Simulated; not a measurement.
# ClH6N3Si: single points with varied inputs, part 2 of 2

Gaussian basis; the settings change from run to run.

## 7. wB97M-V/aug-cc-pVTZ

Set apart from the defaults: charge +1, multiplicity 2, a grid of angular degree 23.

in.yaml

```yaml
crystal:
  periodic: [false, false, false]
  atoms:
    - {symbol: N, position_ang: [-1.175079, 1.112536, -0.154429]}
    - {symbol: Si, position_ang: [0.212169, 0.150612, 0.051894]}
    - {symbol: N, position_ang: [-0.003586, -0.905776, 1.367136]}
    - {symbol: N, position_ang: [0.521631, -0.731045, -1.368438]}
    - {symbol: Cl, position_ang: [1.849267, 1.385896, 0.447340]}
    - {symbol: H, position_ang: [-1.128002, 2.031608, -0.560842]}
    - {symbol: H, position_ang: [-1.919791, 1.030689, 0.517016]}
    - {symbol: H, position_ang: [0.237293, -0.639718, 2.306842]}
    - {symbol: H, position_ang: [0.099575, -1.894356, 1.212028]}
    - {symbol: H, position_ang: [-0.080969, -0.595776, -2.162382]}
    - {symbol: H, position_ang: [1.452792, -1.001771, -1.635467]}
basis:
  gaussian: {orbitals: aug-cc-pVTZ, final_grid: {core_spheres: 8, valence_spheres: 7, degree: 23}}
total_charge: 1
magnetization: {spin_polarized: true, initial_magnetization: 1}
hamiltonian: {xc: {name: wB97M-V}}
output: {forces: true}
```

The run is started by

```
dft run in.yaml --threads 4 --pin off --events-out ev --progress --plain --max-ram 10444MiB
```

Output:

```text
Functional definition: wB97M-V
  name "wB97M-V"
  cite "Mardirossian & Head-Gordon, J. Chem. Phys. 144, 214110 (2016) doi:10.1063/1.4952647"
  cite "Becke, J. Chem. Phys. 107, 8554 (1997) doi:10.1063/1.475007"
  cite "Vydrov & Van Voorhis, J. Chem. Phys. 133, 244103 (2010) doi:10.1063/1.3521275"
  # Of w^i u^j: cxij and so on, Table III.
  parameter omega = 0.3/bohr
  parameter cx = 0.15
  parameter cx01 = 1.007
  parameter cx10 = 0.259
  parameter css00 = 0.443
  parameter css04 = -1.437
  parameter css10 = -4.535
  parameter css20 = -3.390
  parameter css43 = 4.278
  parameter cos00 = 1.000
  parameter cos10 = 1.358
  parameter cos20 = 2.924
  parameter cos21 = -8.812
  parameter cos60 = -1.390
  parameter cos61 = 9.142
  parameter b = 6.0
  parameter c = 0.01
  gx(w, u) = 1 - cx + cx01*u + cx10*w
  gss(w, u) = css00 + css04*u^4 + css10*w + css20*w^2 + css43*w^4*u^3
  gos(w, u) = cos00 + cos10*w + (cos20 + cos21*u)*w^2 + (cos60 + cos61*u)*w^6
  exchange = spin_sum(e_x_unif_sr(omega)*gx(b97_w, b97_u_x)) + cx*exact_x_sr(omega) + exact_x_lr(omega)
  correlation = spin_sum(e_c_pw_mod_same_spin*gss(b97_w, b97_u_same))
      + integral(e_c_pw_mod_opposite_spin*gos(b97_w_opposite, b97_u_opposite)) + vv10(b, c)
1689 factors; their error is unknown
565 factors; integrals over basis functions are off by at most 1.8e-5 eV
mean field evaluation 1: about -24941.7076 eV, gradient 7.4e1 eV
mean field evaluation 2: about -24932.5745 eV, gradient 8.3e1 eV
mean field evaluation 4: about -24962.2681 eV, gradient 6.0e0 eV
mean field evaluation 8: about -24962.5714 eV, gradient 7.6e-1 eV
mean field evaluation 16: about -24962.6055 eV, gradient 5.3e-2 eV
mean field evaluation 32: about -24962.7970 eV, gradient 3.7e-2 eV
mean field -24962.79714478 eV, -917.3658746790 hartree, gradient 6.0e-6 eV, S^2 0.759293; 4 other end points of the search recorded, 0 dependent functions left out
the calculation of the forces begins
reference -24962.79721628 eV, -917.3658773065 hartree; 29, 28 occupied and 347, 348 virtual orbitals, 1689 factors
Total energy: -24962.79721628 eV, -917.3658773065 hartree
Atom 0 at    -1.175079     1.112536    -0.154429 Å, force     0.088429     0.064721     0.096877 eV/Å
Atom 1 at     0.212169     0.150612     0.051894 Å, force     0.765591     0.825435     0.202517 eV/Å
Atom 2 at    -0.003586    -0.905776     1.367136 Å, force     0.140172    -0.064156     0.033991 eV/Å
Atom 3 at     0.521631    -0.731045    -1.368438 Å, force     0.116519     0.079494    -0.071172 eV/Å
Atom 4 at     1.849267     1.385896     0.447340 Å, force    -0.500310    -0.404933    -0.132776 eV/Å
Atom 5 at    -1.128002     2.031608    -0.560842 Å, force     0.053070     0.317889     0.005466 eV/Å
Atom 6 at    -1.919791     1.030689     0.517016 Å, force    -0.529297    -0.105767    -0.094866 eV/Å
Atom 7 at     0.237293    -0.639718     2.306842 Å, force     0.211042     0.053653     0.265436 eV/Å
Atom 8 at     0.099575    -1.894356     1.212028 Å, force    -0.355463    -0.420585     0.120703 eV/Å
Atom 9 at    -0.080969    -0.595776    -2.162382 Å, force    -0.296652    -0.373681    -0.292371 eV/Å
Atom 10 at     1.452792    -1.001771    -1.635467 Å, force     0.306899     0.027929    -0.133804 eV/Å
Dipole moment:    -0.566703    -0.463192    -0.141521 e Å
```

Wall time 90 s (4 threads of Arm Neoverse V2, shared host); peak memory 3.2 GiB.

Largest force 1.144 eV/Å, ⟨S²⟩ 0.759.

## 8. PBEsol/def2-SVPD

This run has D3(BJ) dispersion, the search for lower states set to off.

in.yaml, as its differences from that of step 7:

```diff
@@ -15,6 +15,4 @@
 basis:
-  gaussian: {orbitals: aug-cc-pVTZ, final_grid: {core_spheres: 8, valence_spheres: 7, degree: 23}}
-total_charge: 1
-magnetization: {spin_polarized: true, initial_magnetization: 1}
-hamiltonian: {xc: {name: wB97M-V}}
-output: {forces: true}
+  gaussian: {orbitals: def2-SVPD}
+hamiltonian: {xc: {name: PBEsol}, dispersion: d3bj}
+scf: {lower_state_search: off}
```

The command is unchanged.

Output, cut to the lines that bear on the results:

```text
Functional definition: PBEsol
  name "PBEsol"
  cite "Perdew et al., Phys. Rev. Lett. 100, 136406 (2008) doi:10.1103/PhysRevLett.100.136406"
  cite "Perdew, Burke & Ernzerhof, Phys. Rev. Lett. 77, 3865 (1996) doi:10.1103/PhysRevLett.77.3865"
  parent pbesol
[...]
1413 factors; their error is unknown
[...]
mean field -24898.24115683 eV, -914.9934858794 hartree, gradient 5.9e-6 eV, S^2 0.000000; 0 other end points of the search recorded, 0 dependent functions left out
reference -24898.24120425 eV, -914.9934876222 hartree; 29, 29 occupied and 130, 130 virtual orbitals, 1413 factors
Total energy: -24898.35144215 eV, -914.9975387902 hartree
Checks for a lower state left out: stability, starts, cluster_reference, orbital_swaps, neighbouring_geometries, increment
```

Run time: 0.8 s. Hardware: 4 threads of Arm Neoverse V2, shared host.

## 9. PBE/x2c-TZVPPall

Set apart from the defaults: D3(BJ) dispersion.

in.yaml, as its differences from that of step 8:

```diff
@@ -15,4 +15,4 @@
 basis:
-  gaussian: {orbitals: def2-SVPD}
-hamiltonian: {xc: {name: PBEsol}, dispersion: d3bj}
-scf: {lower_state_search: off}
+  gaussian: {orbitals: x2c-TZVPPall}
+hamiltonian: {xc: {name: PBE}, dispersion: d3bj}
+output: {forces: true}
```

The command is unchanged.

Output, cut to the lines that bear on the results:

```text
Functional definition: PBE
  name "PBE"
  cite "Perdew, Burke & Ernzerhof, Phys. Rev. Lett. 77, 3865 (1996) doi:10.1103/PhysRevLett.77.3865"
  parent pbe
[...]
1418 factors; their error is unknown
[...]
mean field -25018.33541435 eV, -919.4068684405 hartree, gradient 2.0e-5 eV, S^2 0.000000; 0 other end points of the search recorded, 0 dependent functions left out
[...]
reference -25018.33545347 eV, -919.4068698783 hartree; 29, 29 occupied and 232, 232 virtual orbitals, 1418 factors
Total energy: -25018.60473493 eV, -919.4167657894 hartree
Relativity: scalar
Atom 0 at    -1.175079     1.112536    -0.154429 Å, force    -0.097482    -0.105659    -0.148183 eV/Å
Atom 1 at     0.212169     0.150612     0.051894 Å, force     0.122646     0.092091     0.029829 eV/Å
Atom 2 at    -0.003586    -0.905776     1.367136 Å, force    -0.202724    -0.004850     0.010401 eV/Å
Atom 3 at     0.521631    -0.731045    -1.368438 Å, force    -0.079034    -0.174934     0.049917 eV/Å
Atom 4 at     1.849267     1.385896     0.447340 Å, force     0.246749     0.185634     0.059267 eV/Å
Atom 5 at    -1.128002     2.031608    -0.560842 Å, force     0.009959     0.316255    -0.127897 eV/Å
Atom 6 at    -1.919791     1.030689     0.517016 Å, force    -0.252271    -0.012689     0.223533 eV/Å
Atom 7 at     0.237293    -0.639718     2.306842 Å, force     0.087910     0.079631     0.319027 eV/Å
Atom 8 at     0.099575    -1.894356     1.212028 Å, force     0.041056    -0.332433    -0.038199 eV/Å
Atom 9 at    -0.080969    -0.595776    -2.162382 Å, force    -0.189835     0.044021    -0.276132 eV/Å
Atom 10 at     1.452792    -1.001771    -1.635467 Å, force     0.313026    -0.087067    -0.101562 eV/Å
Dipole moment:    -0.231438    -0.175625    -0.059191 e Å
```

It took 2.5 s on 4 threads of Arm Neoverse V2, shared host; peak memory 0.38 GiB.

Largest force 0.341 eV/Å, dipole 1.42 D.

## 10. wB97X/aug-cc-pVDZ

This run has a point charge of 2.00 e beside it, the search for lower states set to off.

in.yaml, as its differences from that of step 9:

```diff
@@ -15,4 +15,4 @@
 basis:
-  gaussian: {orbitals: x2c-TZVPPall}
-hamiltonian: {xc: {name: PBE}, dispersion: d3bj}
-output: {forces: true}
+  gaussian: {orbitals: aug-cc-pVDZ, point_charges: [{charge: 2.00, position_ang: [5.652, 0.814, 0.002]}]}
+hamiltonian: {xc: {name: wB97X}}
+scf: {lower_state_search: off}
```

The command is unchanged.

Output, cut to the lines that bear on the results:

```text
Functional definition: wB97X
  name "wB97X"
  cite "Chai & Head-Gordon, J. Chem. Phys. 128, 084106 (2008) doi:10.1063/1.2834918"
  cite "Becke, J. Chem. Phys. 107, 8554 (1997) doi:10.1063/1.475007"
[...]
  # The coefficients of nought are those of the uniform gas.
[...]
      + exact_x_lr(omega)
[...]
      + integral(e_c_pw_opposite_spin*poly(b97_u_opposite, 1, cos1, cos2, cos3, cos4))
[...]
1752 factors; their error is unknown
658 factors; integrals over basis functions are off by at most 1.2e-5 eV
[...]
mean field -24972.88200374 eV, -917.7364864102 hartree, gradient 6.7e-6 eV, S^2 0.000000; 0 other end points of the search recorded, 0 dependent functions left out
reference -24972.88193161 eV, -917.7364837592 hartree; 29, 29 occupied and 148, 148 virtual orbitals, 1752 factors
Total energy: -24972.88193161 eV, -917.7364837592 hartree
Checks for a lower state left out: stability, starts, cluster_reference, orbital_swaps, neighbouring_geometries, increment
```

It took 3.5 s on 4 threads of Arm Neoverse V2, shared host; peak memory 0.5 GiB.

## 11. The runs in one table

| level | charge | multiplicity | geometry | functions | energy (eV) | time |
| --- | --- | --- | --- | --- | --- | --- |
| BHLYP/cc-pVTZ | 0 | 1 | shaken | 242 | -24972.192 | 16 s |
| HSE06/6-31++G** | 0 | 1 | relaxed | 139 | -24958.937 | 6.5 s |
| HSE06/def2-SVPD | 0 | 1 | relaxed | 159 | -24950.115 | 2.5 s |
| HSE06/aug-cc-pVDZ | 1 | 2 | relaxed | 177 | -24950.475 | 23 s |
| revPBE/aug-cc-pVTZ | 0 | 1 | shaken | 376 | -24964.133 | 6 s |
| wB97M-V/aug-cc-pVTZ | 1 | 2 | relaxed | 376 | -24962.797 | 90 s |
| PBEsol/def2-SVPD | 0 | 1 | relaxed | 159 | -24898.351 | 0.8 s |
| PBE/x2c-TZVPPall | 0 | 1 | relaxed | 261 | -25018.605 | 2.5 s |
| wB97X/aug-cc-pVDZ | 0 | 1 | relaxed, point charge | 177 | -24972.882 | 3.5 s |

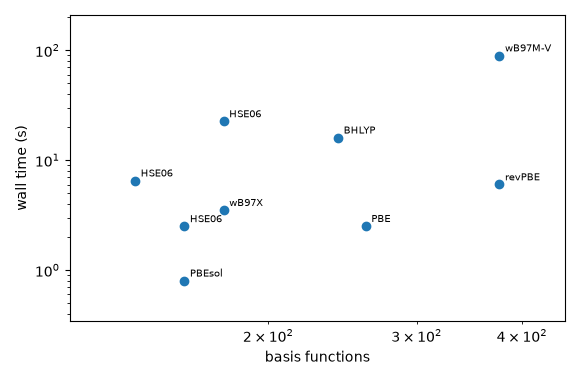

Wall time against the number of basis functions (shared host).

## 12. What came out

What follows sums up all 2 parts.

| quantity | value |
| --- | --- |
| runs | 9 |
| quickest | PBEsol/def2-SVPD, 0.8 s |
| slowest | wB97M-V/aug-cc-pVTZ, 90 s |
| spread of total energies, same state and geometry | 120.3 eV |
| dipole, same state and geometry | 1.42 to 1.54 D |

What this shows: Run time spans a factor of 112, from PBEsol/def2-SVPD to wB97M-V/aug-cc-pVTZ. The jobs differ in tasks and options as well as level. Total energies at one charge and spin differ by 120 eV between levels, so only differences within one level mean anything. Some of these runs are scalar-relativistic and others not, which shifts the totals of all-electron atoms past neon by eV; core potentials, where a basis has them, take the core out of the total altogether. At the PBE0-D4/def2-TZVP geometry and in the same state, runs without warnings or point charges leave forces up to 0.44 eV/Å (HSE06/def2-SVPD), against 14.8 eV/Å where the atoms were moved. At that geometry and state the dipole changes by 8 % between the lowest and highest value.
